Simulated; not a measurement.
**SiP₂+ (doublet): one geometry, many settings**

Aim: run SiP₂+ (doublet) at one geometry under a spread of methods and options, and see what each costs and gives.

Computed with an electronic-structure code, Gaussian basis. Level: the settings change from run to run.

15 further runs of the same task are left out: 4 that didn't finish, 11 set aside as unsound or not needed. Runs told in other sessions of the task aren't counted.

## 1. The system

The geometry is a PBE0/def2-TZVP stationary point (not a proven minimum) of the parent state, kept for this charge and spin.

3 atoms, charge 1, spin multiplicity 2.

Atoms are counted from 1 here; the program's logs count them from 0.

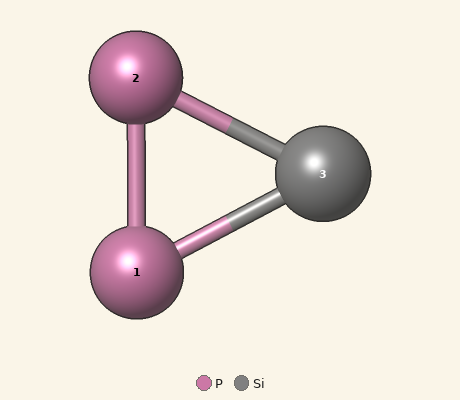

The structure; phosphorus pink, silicon grey; atoms are numbered from 1 in the order of the file.

## 2. NEVPT2(9,6)/6-31G

File in.yaml:

```yaml
crystal:
  periodic: [false, false, false]
  atoms:
    - {symbol: P, position_ang: [0.000000, -1.025294, 0.613145]}
    - {symbol: P, position_ang: [0.000000, 1.025294, 0.613145]}
    - {symbol: Si, position_ang: [0.000000, 0.000000, -1.352400]}
basis:
  gaussian: {orbitals: 6-31G}
total_charge: 1
magnetization: {spin_polarized: false, initial_magnetization: 1}
correlation: {method: sc_nevpt2, electrons: valence, active_space: {window: {electrons: 9, orbitals: 6}}}
output: {forces: true}
```

Run with:

```sh
dft run in.yaml --threads 1 --pin off --events-out ev --progress --plain --max-ram 2393MiB
```

What it wrote:

```text
Functional definition: HF
  name "HF"
  cite "Fock, Z. Phys. 61, 126 (1930) doi:10.1007/BF01340294"
  parent pbe
  exchange = exact_x
  correlation = 0
420 factors; integrals over basis functions are off by at most 1.3e-4 eV
mean field evaluation 1: about -26391.6423 eV, gradient 7.6e0 eV
mean field evaluation 2: about -26391.6539 eV, gradient 7.6e0 eV
mean field evaluation 4: about -26391.9894 eV, gradient 9.8e-1 eV
mean field evaluation 8: about -26391.9971 eV, gradient 2.9e-5 eV
mean field evaluation 16: about -26392.0151 eV, gradient 1.3e-4 eV
mean field evaluation 32: about -26388.2792 eV, gradient 5.2e-2 eV
mean field evaluation 64: about -26390.1687 eV, gradient 1.1e1 eV
mean field evaluation 96: about -26389.6778 eV, gradient 1.2e-1 eV
mean field evaluation 128: about -26391.8058 eV, gradient 3.6e-1 eV
mean field -26392.01512632 eV, -969.8886667420 hartree, gradient 2.5e-6 eV, S^2 0.750000; 17 other end points of the search recorded, 0 dependent functions left out
reference -26391.99705067 eV, -969.8880024741 hartree; 22, 21 occupied and 17, 18 virtual orbitals, 420 factors
state -26393.06530722 eV, -969.9272601781 hartree
state -26393.06530722 eV, -969.9272601781 hartree; corrected -26396.21030674 eV, -970.0428367787 hartree
the calculation of the forces begins
Total energy: -26396.21030674 eV, -970.0428367787 hartree
Atom 0 at     0.000000    -1.025294     0.613145 Å, force     0.000000    -2.954849     2.625568 eV/Å
Atom 1 at     0.000000     1.025294     0.613145 Å, force    -0.000000     2.954849     2.625568 eV/Å
Atom 2 at     0.000000     0.000000    -1.352400 Å, force    -0.000000     0.000000    -5.251136 eV/Å
Dipole moment:    -0.000000     0.000000    -0.171459 e Å
```

It took 6 s on 1 thread of Arm Neoverse V1, shared host.

From the report: 22 determinants; active occupations 2.00, 1.99, 1.97, 1.90, 1.03, 0.11.

## 3. MP2 on UHF/cc-pVDZ

File in.yaml:

```yaml
crystal:
  periodic: [false, false, false]
  atoms:
    - {symbol: P, position_ang: [0.000000, -1.025294, 0.613145]}
    - {symbol: P, position_ang: [0.000000, 1.025294, 0.613145]}
    - {symbol: Si, position_ang: [0.000000, 0.000000, -1.352400]}
basis:
  gaussian: {orbitals: cc-pVDZ}
total_charge: 1
magnetization: {spin_polarized: true, initial_magnetization: 1}
correlation: {method: mp2, electrons: outside_noble_gas}
```

The command is unchanged.

What it wrote, shortened:

```text
Functional definition: HF
  name "HF"
  cite "Fock, Z. Phys. 61, 126 (1930) doi:10.1007/BF01340294"
  parent pbe
[...]
570 factors; integrals over basis functions are off by at most 1.2e-3 eV
[...]
mean field -26397.56537579 eV, -970.0926346478 hartree, gradient 8.8e-6 eV, S^2 0.898808; 15 other end points of the search recorded, 0 dependent functions left out
15 core orbitals not correlated: weight in the atoms' cores, before any rotation towards them, 1.000 or more for the frozen orbitals, at most 0.000 for the correlated occupied ones
reference -26397.56537579 eV, -970.0926346478 hartree; 7, 6 occupied and 32, 33 virtual orbitals, 570 factors
second order -7.39278718 eV of doubles, -0.00000000 eV of singles
Total energy: -26404.95816297 eV, -970.3643145658 hartree
```

Wall time 5.5 s (1 thread of Arm Neoverse V1, shared host).

From the report: ⟨S²⟩ of the determinant 0.899 (pure doublet: 0.75).

## 4. CCSDT/6-31G

in.yaml, as its differences from that of step 3:

```diff
@@ -7,5 +7,6 @@
 basis:
-  gaussian: {orbitals: cc-pVDZ}
+  gaussian: {orbitals: 6-31G}
 total_charge: 1
 magnetization: {spin_polarized: true, initial_magnetization: 1}
-correlation: {method: mp2, electrons: outside_noble_gas}
+hamiltonian: {xc: {name: PBE0}}
+correlation: {method: ccsdt, electrons: outside_noble_gas}
```

Same command.

What it wrote, shortened:

```text
Functional definition: PBE0
  name "PBE0"
  cite "Adamo & Barone, J. Chem. Phys. 110, 6158 (1999) doi:10.1063/1.478522"
  cite "Perdew, Burke & Ernzerhof, Phys. Rev. Lett. 77, 3865 (1996) doi:10.1103/PhysRevLett.77.3865"
  parent pbe
[...]
791 factors; integrals over basis functions are off by at most 4.1e-8 eV
[...]
mean field -26430.72678763 eV, -971.3112940555 hartree, gradient 1.4e-6 eV, S^2 0.754086; 7 other end points of the search recorded, 0 dependent functions left out
15 core orbitals not correlated: weight in the atoms' cores, before any rotation towards them, 1.000 or more for the frozen orbitals, at most 0.000 for the correlated occupied ones
reference -26391.77799887 eV, -969.8799524688 hartree; 7, 6 occupied and 17, 18 virtual orbitals, 791 factors
second order -4.91681889 eV of doubles, -0.19833731 eV of singles
cycle   1  -4.79614280 eV  change    3.1e-1 eV  update   1.2e-1
[...]
cycle  16  -5.40821576 eV  change    1.0e-7 eV  update   9.3e-7
Total energy: -26397.18621463 eV, -970.0787007322 hartree
```

Wall time 11 s (1 thread of Arm Neoverse V1, shared host).

From the report: ⟨S²⟩ of the determinant 0.754 (pure doublet: 0.75); correlation -5.4082 eV; T1 0.014; largest double amplitude 0.14. The orbitals are Kohn-Sham ones, so correlation energy and T1 don't compare with those on Hartree-Fock orbitals.

## 5. BCCD/cc-pVDZ

in.yaml, as its differences from that of step 4:

```diff
@@ -7,6 +7,6 @@
 basis:
-  gaussian: {orbitals: 6-31G}
+  gaussian: {orbitals: cc-pVDZ}
 total_charge: 1
 magnetization: {spin_polarized: true, initial_magnetization: 1}
-hamiltonian: {xc: {name: PBE0}}
-correlation: {method: ccsdt, electrons: outside_noble_gas}
+hamiltonian: {xc: {name: PBE}}
+correlation: {method: bccd, electrons: outside_noble_gas}
```

The command is unchanged.

What it wrote, shortened:

```text
Functional definition: PBE
  name "PBE"
  cite "Perdew, Burke & Ernzerhof, Phys. Rev. Lett. 77, 3865 (1996) doi:10.1103/PhysRevLett.77.3865"
  parent pbe
[...]
570 factors; integrals over basis functions are off by at most 1.2e-3 eV
[...]
mean field -26433.27992399 eV, -971.4051200859 hartree, gradient 1.5e-6 eV, S^2 0.753468; 12 other end points of the search recorded, 0 dependent functions left out
15 core orbitals not correlated: weight in the atoms' cores, before any rotation towards them, 1.000 or more for the frozen orbitals, at most 0.000 for the correlated occupied ones
reference -26396.84650551 eV, -970.0662166524 hartree; 7, 6 occupied and 32, 33 virtual orbitals, 570 factors
second order -8.32128723 eV of doubles, -0.35675331 eV of singles
cycle   1  -8.49254390 eV  change    1.8e-1 eV  update   1.1e-1
[...]
cycle  10  -8.94737764 eV  change    2.8e-6 eV  update   1.0e-5
Total energy: -26405.79388316 eV, -970.3950267161 hartree
```

Run time: 18 s. Hardware: 1 thread of Arm Neoverse V1, shared host.

From the report: ⟨S²⟩ of the determinant 0.753 (pure doublet: 0.75); correlation -8.9474 eV; largest double amplitude 0.11.

## 6. CCSD on ROHF/def2-mTZVP

File in.yaml:

```yaml
crystal:
  periodic: [false, false, false]
  atoms:
    - {symbol: P, position_ang: [0.000000, -1.025294, 0.613145]}
    - {symbol: P, position_ang: [0.000000, 1.025294, 0.613145]}
    - {symbol: Si, position_ang: [0.000000, 0.000000, -1.352400]}
basis:
  gaussian: {orbitals: def2-mTZVP}
total_charge: 1
magnetization: {spin_polarized: false, initial_magnetization: 1}
hamiltonian: {pseudopotentials: {relativity: scalar}}
correlation: {method: ccsd, electrons: valence}
accuracy: high
```

Same command.

What it wrote, shortened:

```text
Functional definition: HF
  name "HF"
  cite "Fock, Z. Phys. 61, 126 (1930) doi:10.1007/BF01340294"
  parent pbe
[...]
1162 factors; integrals over basis functions are off by at most 3.7e-9 eV
[...]
mean field -26451.62315976 eV, -972.0792215671 hartree, gradient 2.4e-8 eV, S^2 0.750000; 19 other end points of the search recorded, 0 dependent functions left out
[...]
determinant -26451.62315976 eV, -972.0792215671 hartree, with singles and doubles -26460.09475662 eV, -972.3905470092 hartree
determinant -26451.62204017 eV, -972.0791804228 hartree, with singles and doubles -26460.10135385 eV, -972.3907894529 hartree
determinant -26451.30875982 eV, -972.0676675824 hartree, with singles and doubles -26459.57293042 eV, -972.3713702501 hartree
determinant -26450.31508401 eV, -972.0311506699 hartree, with singles and doubles -26458.17920302 eV, -972.3201517128 hartree
[...]
determinant -26447.53528045 eV, -971.9289947731 hartree, with singles and doubles -26456.35113255 eV, -972.2529713624 hartree
determinant -26451.62315976 eV, -972.0792215671 hartree, with singles and doubles -26460.10152203 eV, -972.3907956335 hartree
determinant -26451.62204017 eV, -972.0791804228 hartree, with singles and doubles -26460.10127715 eV, -972.3907866344 hartree
determinant -26451.30875982 eV, -972.0676675824 hartree, with singles and doubles -26459.57903732 eV, -972.3715946746 hartree
15 core orbitals not correlated: weight in the atoms' cores, before any rotation towards them, 1.000 or more for the frozen orbitals, at most 0.000 for the correlated occupied ones
reference -26451.62204017 eV, -972.0791804228 hartree; 7, 6 occupied and 44, 45 virtual orbitals, 1162 factors
second order -7.73829873 eV of doubles, -0.07691625 eV of singles
cycle   1  -8.47923621 eV  change    7.7e-7 eV  update   1.5e-6
[...]
cycle  13  -8.47923451 eV  change   3.2e-11 eV  update  5.4e-10
Total energy: -26460.10127468 eV, -972.3907865437 hartree
Relativity: scalar
```

Run time: 38 s. Hardware: 1 thread of Arm Neoverse V1, shared host; peak memory 0.27 GiB.

From the report: correlation -8.4792 eV; T1 0.021; largest double amplitude 0.12.

## 7. BCCD(T) on ROHF/cc-pVDZ

File in.yaml:

```yaml
crystal:
  periodic: [false, false, false]
  atoms:
    - {symbol: P, position_ang: [0.000000, -1.025294, 0.613145]}
    - {symbol: P, position_ang: [0.000000, 1.025294, 0.613145]}
    - {symbol: Si, position_ang: [0.000000, 0.000000, -1.352400]}
basis:
  gaussian: {orbitals: cc-pVDZ}
total_charge: 1
magnetization: {spin_polarized: false, initial_magnetization: 1}
correlation: {method: bccd_t, electrons: outside_noble_gas, diis_vectors: 4}
output: {forces: true}
```

Same command.

What it wrote, shortened:

```text
Functional definition: HF
  name "HF"
  cite "Fock, Z. Phys. 61, 126 (1930) doi:10.1007/BF01340294"
  parent pbe
[...]
570 factors; integrals over basis functions are off by at most 1.2e-3 eV
[...]
mean field -26397.37321532 eV, -970.0855728809 hartree, gradient 2.7e-6 eV, S^2 0.750000; 17 other end points of the search recorded, 0 dependent functions left out
[...]
determinant -26397.37321532 eV, -970.0855728809 hartree, with singles and doubles -26406.00655526 eV, -970.4028422717 hartree
determinant -26397.37320698 eV, -970.0855725743 hartree, with singles and doubles -26406.00715992 eV, -970.4028644926 hartree
determinant -26397.03574365 eV, -970.0731710257 hartree, with singles and doubles -26405.46986563 eV, -970.3831192916 hartree
determinant -26395.94863664 eV, -970.0332205800 hartree, with singles and doubles -26404.01643002 eV, -970.3297065183 hartree
[...]
15 core orbitals not correlated: weight in the atoms' cores, before any rotation towards them, 1.000 or more for the frozen orbitals, at most 0.000 for the correlated occupied ones
reference -26397.37320698 eV, -970.0855725743 hartree; 7, 6 occupied and 32, 33 virtual orbitals, 570 factors
second order -7.86534657 eV of doubles, -0.08498446 eV of singles
cycle   1  -8.61730621 eV  change    1.6e-2 eV  update   5.1e-3
[...]
cycle  10  -8.61973048 eV  change    1.7e-6 eV  update   1.3e-6
perturbative correction -0.54487242 eV, -0.0200236921 hartree
[...]
Total energy: -26406.53780988 eV, -970.4223655190 hartree
Atom 0 at     0.000000    -1.025294     0.613145 Å, force     0.000000    -0.246268     1.580833 eV/Å
Atom 1 at     0.000000     1.025294     0.613145 Å, force    -0.000000     0.246268     1.580833 eV/Å
Atom 2 at     0.000000     0.000000    -1.352400 Å, force     0.000000     0.000000    -3.161665 eV/Å
Dipole moment:    -0.000000    -0.000000    -0.087732 e Å
```

Wall time 21 s (1 thread of Arm Neoverse V1, shared host).

From the report: correlation -9.1646 eV; largest double amplitude 0.11.

## 8. CCSDTQ on UHF/STO-3G

File in.yaml:

```yaml
crystal:
  periodic: [false, false, false]
  atoms:
    - {symbol: P, position_ang: [0.000000, -1.025294, 0.613145]}
    - {symbol: P, position_ang: [0.000000, 1.025294, 0.613145]}
    - {symbol: Si, position_ang: [0.000000, 0.000000, -1.352400]}
basis:
  gaussian: {orbitals: STO-3G, fitting: {mean_field: def2-universal-jkfit}}
total_charge: 1
magnetization: {spin_polarized: true, initial_magnetization: 1}
correlation: {method: ccsdtq, electrons: valence}
```

The command is unchanged.

What it wrote, shortened:

```text
Functional definition: HF
  name "HF"
  cite "Fock, Z. Phys. 61, 126 (1930) doi:10.1007/BF01340294"
  parent pbe
[...]
384 factors; integrals over basis functions are off by at most 8.1e-3 eV
[...]
mean field -26101.18992962 eV, -959.2010378915 hartree, gradient 9.5e-7 eV, S^2 1.328203; 29 other end points of the search recorded, 0 dependent functions left out
determinant -26101.18992962 eV, -959.2010378915 hartree, with singles and doubles -26105.15786905 eV, -959.3468569761 hartree
determinant -26100.19951680 eV, -959.1646408919 hartree, with singles and doubles -26104.64843311 eV, -959.3281355506 hartree
determinant -26099.84757109 eV, -959.1517071256 hartree, with singles and doubles -26102.59714726 eV, -959.2527521860 hartree
determinant -26099.70894325 eV, -959.1466126462 hartree, with singles and doubles -26103.24785171 eV, -959.2766651335 hartree
[...]
determinant -26097.82974724 eV, -959.0775534668 hartree, with singles and doubles -26101.67128003 eV, -959.2187271930 hartree
determinant -26101.18992962 eV, -959.2010378915 hartree, with singles and doubles -26105.22400379 eV, -959.3492873829 hartree
determinant -26100.19951680 eV, -959.1646408919 hartree, with singles and doubles -26104.64854079 eV, -959.3281395077 hartree
determinant -26100.73728001 eV, -959.1844033252 hartree, with singles and doubles -26105.20280279 eV, -959.3485082605 hartree
15 core orbitals not correlated: weight in the atoms' cores, before any rotation towards them, 1.000 or more for the frozen orbitals, at most 0.000 for the correlated occupied ones
reference -26101.18992962 eV, -959.2010378915 hartree; 7, 6 occupied and 5, 6 virtual orbitals, 384 factors
second order -2.68767189 eV of doubles, -0.00000000 eV of singles
cycle   1  -3.04350045 eV  change   -3.6e-1 eV  update   1.4e-1
[...]
cycle  31  -4.31505541 eV  change    1.6e-6 eV  update   5.4e-7
Total energy: -26105.50498502 eV, -959.3596132528 hartree
```

It took 59 s on 1 thread of Arm Neoverse V1, shared host; peak memory 0.61 GiB.

From the report: ⟨S²⟩ of the determinant 1.328 (pure doublet: 0.75); correlation -4.3151 eV; T1 0.129; largest double amplitude 0.16. The determinant of CCSDTQ (⟨S²⟩ 1.33) is far from a pure spin state, so its energy mixes those of several spin states; high orders of coupled cluster remove much of that, low ones don't.

## 9. HF (ROHF)/cc-pVDZ

File in.yaml:

```yaml
crystal:
  periodic: [false, false, false]
  atoms:
    - {symbol: P, position_ang: [0.000000, -1.025294, 0.613145]}
    - {symbol: P, position_ang: [0.000000, 1.025294, 0.613145]}
    - {symbol: Si, position_ang: [0.000000, 0.000000, -1.352400]}
basis:
  gaussian: {orbitals: cc-pVDZ}
total_charge: 1
magnetization: {spin_polarized: false, initial_magnetization: 1}
hamiltonian: {xc: hf}
output: {orbitals: {seedname: orbitals}}
```

The command is unchanged.

What it wrote, shortened:

```text
Functional definition: HF
  name "HF"
  cite "Fock, Z. Phys. 61, 126 (1930) doi:10.1007/BF01340294"
  parent pbe
[...]
570 factors; integrals over basis functions are off by at most 1.2e-3 eV
[...]
mean field -26397.37321532 eV, -970.0855728809 hartree, gradient 1.3e-6 eV, S^2 0.750000; 6 other end points of the search recorded, 0 dependent functions left out
reference -26397.37321532 eV, -970.0855728809 hartree; 22, 21 occupied and 32, 33 virtual orbitals, 570 factors
Total energy: -26397.37321532 eV, -970.0855728809 hartree
```

Run time: 2.7 s. Hardware: 1 thread of Arm Neoverse V1, shared host.

## 10. CCSDT on UHF/STO-3G

File in.yaml:

```yaml
crystal:
  periodic: [false, false, false]
  atoms:
    - {symbol: P, position_ang: [0.000000, -1.025294, 0.613145]}
    - {symbol: P, position_ang: [0.000000, 1.025294, 0.613145]}
    - {symbol: Si, position_ang: [0.000000, 0.000000, -1.352400]}
basis:
  gaussian: {orbitals: STO-3G}
total_charge: 1
magnetization: {spin_polarized: true, initial_magnetization: 1}
correlation: {method: ccsdt, electrons: outside_noble_gas}
output: {forces: true}
```

Same command.

What it wrote, shortened:

```text
Functional definition: HF
  name "HF"
  cite "Fock, Z. Phys. 61, 126 (1930) doi:10.1007/BF01340294"
  parent pbe
[...]
481 factors; integrals over basis functions are off by at most 2.7e-8 eV
[...]
mean field -26101.17326466 eV, -959.2004254658 hartree, gradient 9.6e-7 eV, S^2 1.328219; 29 other end points of the search recorded, 0 dependent functions left out
determinant -26101.17326466 eV, -959.2004254658 hartree, with singles and doubles -26105.14129813 eV, -959.3462480058 hartree
determinant -26100.18255405 eV, -959.1640175222 hartree, with singles and doubles -26104.63159244 eV, -959.3275166674 hartree
determinant -26099.83110927 eV, -959.1511021646 hartree, with singles and doubles -26102.58069559 eV, -959.2521475981 hartree
determinant -26099.69209690 eV, -959.1459935544 hartree, with singles and doubles -26103.23114379 eV, -959.2760511286 hartree
[...]
15 core orbitals not correlated: weight in the atoms' cores, before any rotation towards them, 1.000 or more for the frozen orbitals, at most 0.000 for the correlated occupied ones
reference -26101.17326466 eV, -959.2004254658 hartree; 7, 6 occupied and 5, 6 virtual orbitals, 481 factors
second order -2.68777307 eV of doubles, -0.00000000 eV of singles
cycle   1  -3.04356268 eV  change   -3.6e-1 eV  update   1.4e-1
[...]
cycle  31  -4.24735202 eV  change   -2.2e-7 eV  update   1.4e-7
[...]
WARN: the results are in doubt because the forces break the atoms' symmetry
Total energy: -26105.42061668 eV, -959.3565127734 hartree
Atom 0 at     0.000000    -1.025294     0.613145 Å, force    -0.000000     0.276829     1.152777 eV/Å
Atom 1 at     0.000000     1.025294     0.613145 Å, force     0.000000    -0.260325     1.184415 eV/Å
Atom 2 at     0.000000     0.000000    -1.352400 Å, force     0.000000    -0.016504    -2.337192 eV/Å
Dipole moment:     0.000000     0.002305    -0.068861 e Å
In doubt: the forces break the atoms' symmetry
```

It took 12 s on 1 thread of Arm Neoverse V1, shared host.

From the report: ⟨S²⟩ of the determinant 1.328 (pure doublet: 0.75); correlation -4.2474 eV; T1 0.123; largest double amplitude 0.16. The determinant of CCSDT (⟨S²⟩ 1.33) is far from a pure spin state, so its energy mixes those of several spin states; high orders of coupled cluster remove much of that, low ones don't. The program marks this result as in doubt; its last lines say why.

## 11. All runs side by side

 † marks a result that the program doubts.

| level | correlated | functions | energy (eV) | time |
| --- | --- | --- | --- | --- |
| NEVPT2(9,6)/6-31G | valence | 39 | -26396.2103 | 6 s |
| MP2 on UHF/cc-pVDZ | outside noble gas | 54 | -26404.9582 | 5.5 s |
| CCSDT/6-31G (on PBE0 orbitals) | outside noble gas | 39 | -26397.1862 | 11 s |
| BCCD/cc-pVDZ (on PBE orbitals) | outside noble gas | 54 | -26405.7939 | 18 s |
| CCSD on ROHF/def2-mTZVP (relativity set) | valence | 66 | -26460.1013 | 38 s |
| BCCD(T) on ROHF/cc-pVDZ | outside noble gas | 54 | -26406.5378 | 21 s |
| CCSDTQ on UHF/STO-3G | valence | 27 | -26105.5050 | 59 s |
| HF (ROHF)/cc-pVDZ |  | 54 | -26397.3732 | 2.7 s |
| CCSDT on UHF/STO-3G † | outside noble gas | 27 | -26105.4206 | 12 s |

## 12. What came out

```
quantity                       value
    runs                           9
quickest    HF (ROHF)/cc-pVDZ, 2.7 s
 slowest  CCSDTQ on UHF/STO-3G, 59 s
```

What this shows: Total energies in different bases, with other cores or another treatment of relativity can't be set against each other. CCSDTQ on UHF/STO-3G took 22 times as long as HF (ROHF)/cc-pVDZ; the jobs differ in more than the method.
